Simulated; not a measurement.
# Decaying states in the gap of K2S

How good a tunnel barrier is K2S, and along which direction does it leak most?

Main program and level: unnamed code; PBE DFT, plane waves, PAW files, in the first sound run; inputs show where later runs differ.

## (1) Starting point

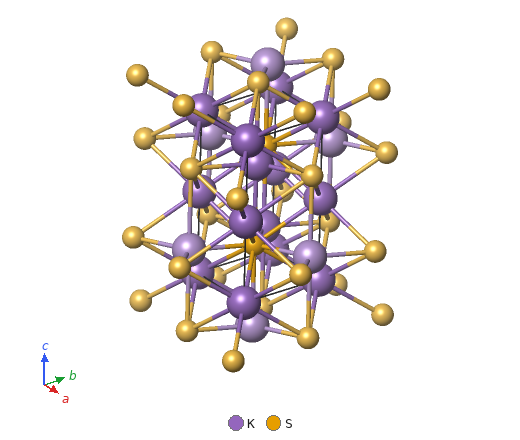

Start, viewed slightly off an axis; potassium purple, sulfur orange. Some periodic images of atoms are drawn too.

## (2) The bulk crystal and its band edges

The energy window and the wavevectors of the next steps follow from the band edges, so these are searched first, off the mesh as well.

input.yaml reads:

```yaml
crystal:
  lattice:
    - [5.3027038386, 0.0, 0.0]
    - [-2.6513519193, 4.592276233, 0.0]
    - [0.0, 0.0, 7.293883]
  atoms:
    - { symbol: K, position: [0.6666666667, 0.3333333333, 0.75] }
    - { symbol: K, position: [0.0, 0.0, 0.0] }
    - { symbol: K, position: [0.0, 0.0, 0.5] }
    - { symbol: K, position: [0.3333333333, 0.6666666667, 0.25] }
    - { symbol: S, position: [0.3333333333, 0.6666666667, 0.75] }
    - { symbol: S, position: [0.6666666667, 0.3333333333, 0.25] }
kpoints:
  mp_grid: { grid: [5, 5, 3] }
  band_path: { path: [VBM, CBM], npoints: 30 }
scf:
  occupations: { method: fixed }
hamiltonian:
  xc: pbe
output:
  eigenvalues: true
```

Launch:

```
$ dft run input.yaml --threads 2 --pin off --max-ram 4096MiB --backend cpu --events-out ev --progress --plain --runs-dir out
```

Then come: decaying states in the gap; decay over the two-dimensional zone; band edges under strain, strain -0.04; complex bands under strain, strain -0.04; band edges under strain, strain -0.02; complex bands under strain, strain -0.02; band edges under strain, strain 0.02; complex bands under strain, strain 0.02; band edges under strain, strain 0.04; comparing the runs; complex bands under strain, strain 0.04; the series together; the same cell, other settings. Settings of the main run: plane (001), cutoff 420 eV, 5×5×3 k-mesh, gap between the searched band edges 2.0538 eV.

Q: Predict the least decay constant at mid-gap, normal to (001); and least decay constant on a mesh, normal to (001).

Inside the gap the slowest decay grows from the band edges towards mid-gap. At its top, κ = 0.20 Å⁻¹, tunnelling falls as exp(−2κL), a factor of 1.5 for each Å. With PBE, the slowest decay at the wavevectors tried is κ = 0.202 Å⁻¹, normal to (001). Through such a film the transmission near mid-gap falls as exp(−2κd), a factor of ten every 5.7 Å. A free electron under a barrier of half the gap would need a mass of 0.15 mₑ to decay at this rate.

| Quantity | Value |
| --- | --- |
| band gap | 2.05 eV |
| least decay constant at mid-gap, normal to (001) | 0.202 Å⁻¹ |
| least decay constant on a mesh, normal to (001) | 0.202 Å⁻¹ |
| least decay constant, strain -0.04 | 0.216 Å⁻¹ |
| least decay constant, strain -0.02 | 0.209 Å⁻¹ |
| least decay constant, strain +0.02 | 0.194 Å⁻¹ |
| least decay constant, strain +0.04 | 0.185 Å⁻¹ |

A semilocal functional narrows gaps, so real decay constants are likely larger.

Measured cost of this study's runs, whether or not they are used above (PBE, K2S, 6 atoms, cutoff 420 eV):

| run | k-mesh | hardware | runs | wall time |
| --- | --- | --- | --- | --- |
| SCF and bands | 5×5×3 | 2 threads of Arm Neoverse N1, shared host | 1 | 11 s |
| SCF and transmission | 5×5×3 | 2 threads of Arm Neoverse N1, overloaded host | 6 | 2.1 to 5.6 min each |
| SCF and bands | 5×5×3 | 2 threads of Arm Neoverse N1, overloaded host | 4 | 31 to 52 s each |
| SCF and transmission (altered settings) | 2×2×2 | 2 threads of Arm Neoverse N1, overloaded host | 1 | 3.5 min |

[Logs are printed without paths, hosts, clocks, repeated set-up lines and the standing remarks that a program may print on its own settings, such as how far it seeks lower states.]

[Hosts, paths, dates, database ids (printed as entryN), source tags and the programs' standing remarks are cut or masked in the printed files.]
